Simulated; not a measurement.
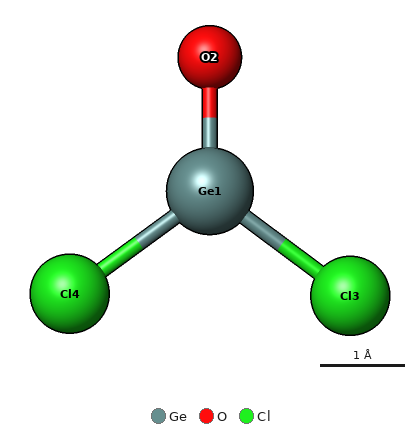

*The structure as given in the input (ball-and-stick view, seen on its broad side; atoms are numbered from 1 in the order of the input). Sticks mark near contacts.*

Bond lengths as drawn: Cl–Ge 2.11 Å and Ge–O 1.62 Å.

## Single-point calculation of GeCl₂O

- system: GeCl₂O
- method: RKS r2SCAN-D4/def2-TZVPP

The geometry comes from this level: PBE0-D4/def2-TZVP.

## Input file
```yaml
crystal:
  periodic: [false, false, false]
  atoms:
    - {symbol: Ge, position_ang: [0.603449, 0.288291, 0.798049]}
    - {symbol: O, position_ang: [1.916691, -0.251716, 0.012212]}
    - {symbol: Cl, position_ang: [-0.060449, 2.286809, 0.911818]}
    - {symbol: Cl, position_ang: [-0.767205, -0.873704, 1.902158]}
basis:
  gaussian: {orbitals: def2-TZVPP}
hamiltonian: {xc: r2scan, dispersion: d4}
```

Launch command:
```bash
dft run in.yaml --threads 8 --pin off --events-out ev --progress --plain --max-ram 19148MiB
```

## Log
```
Functional definition: r2SCAN
  name "r2SCAN"
  cite "Furness, Kaplan, Ning, Perdew & Sun, J. Phys. Chem. Lett. 11, 8208 (2020) doi:10.1021/acs.jpclett.0c02405"
  cite "Furness, Kaplan, Ning, Perdew & Sun, J. Phys. Chem. Lett. 11, 9248 (2020) doi:10.1021/acs.jpclett.0c03077"
  parent r2scan
  parameter k0 = 0.174
  parameter k1 = 0.065
  parameter a1 = 4.9479
  exchange = r2scan_x(k0 = k0, k1 = k1, a1 = a1)
  correlation = r2scan_c
1097 factors; their error is unknown
mean field evaluation 1: about -83601.0752 eV, gradient 7.4e1 eV
mean field evaluation 2: about -83433.8842 eV, gradient 2.1e2 eV
mean field evaluation 4: about -83609.7164 eV, gradient 2.6e1 eV
mean field evaluation 8: about -83610.9630 eV, gradient 6.3e-1 eV
mean field evaluation 16: about -83610.9386 eV, gradient 1.7e-4 eV
mean field -83610.93856281 eV, -3072.6453186536 hartree, gradient 5.6e-5 eV, S^2 0.000000; 0 other end points of the search recorded, 0 dependent functions left out
reference -83610.93857058 eV, -3072.6453189391 hartree; 37, 37 occupied and 126, 126 virtual orbitals, 1097 factors
Total energy: -83610.96738095 eV, -3072.6463777008 hartree
```

## Key numbers

| quantity | value |
| --- | --- |
| outcome | converged |
| total energy | −83610.9674 eV |
| mean-field energy | −83610.9386 eV |
| dispersion energy | −0.0288 eV |
| SCF solution under orbital rotations | stable |
| hardware | 8 threads of Intel Xeon, 31 GiB of memory available, shared host |
| wall time | 0.8 s (CPU time 4.5 s) |
| peak memory | 0.53 GiB |
